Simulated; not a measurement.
# Relaxation around Se on the O site in MgO

Se on the O site in MgO, a crystal with space group Fm3̄m: charge state +1, in a supercell of 54 atoms whose total spin moment was set to 1 μB. The atoms were relaxed with r²SCAN.

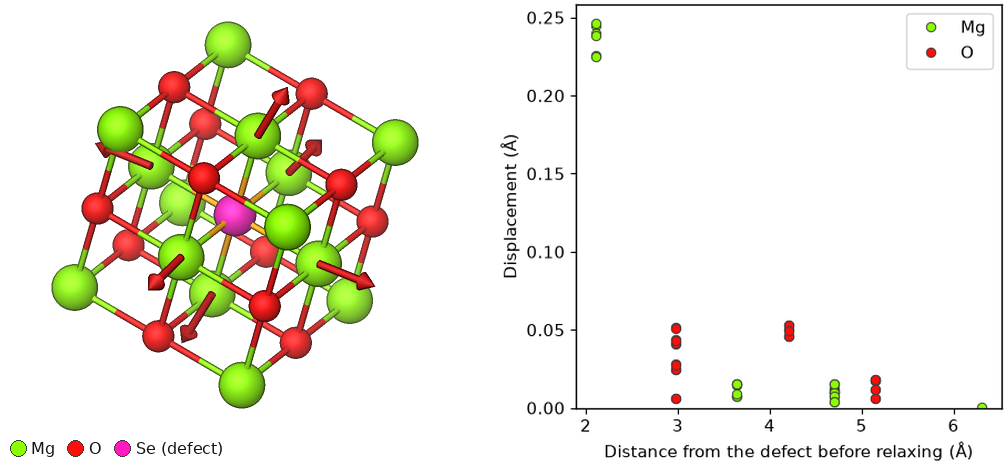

Left: the surroundings of the defect before relaxing, with arrows 6 times as long as the displacements. Right: how far each other atom moves.

The nearest neighbours of the Se atom are six Mg. Their distance from it grows from 2.10 to 2.34 Å on average. The largest displacement of another atom is 0.25 Å; beyond 4.5 Å, half the shortest distance between a defect and its periodic image, no atom moves by more than 0.02 Å.

Measured cost: 4.5 min on 4 threads of Arm Neoverse V1, shared host (relaxation of atoms, r2SCAN, spin-polarised, Mg27SeO26, 54 atoms, charge +1, k-mesh 1×1×1, cutoff 500 eV).
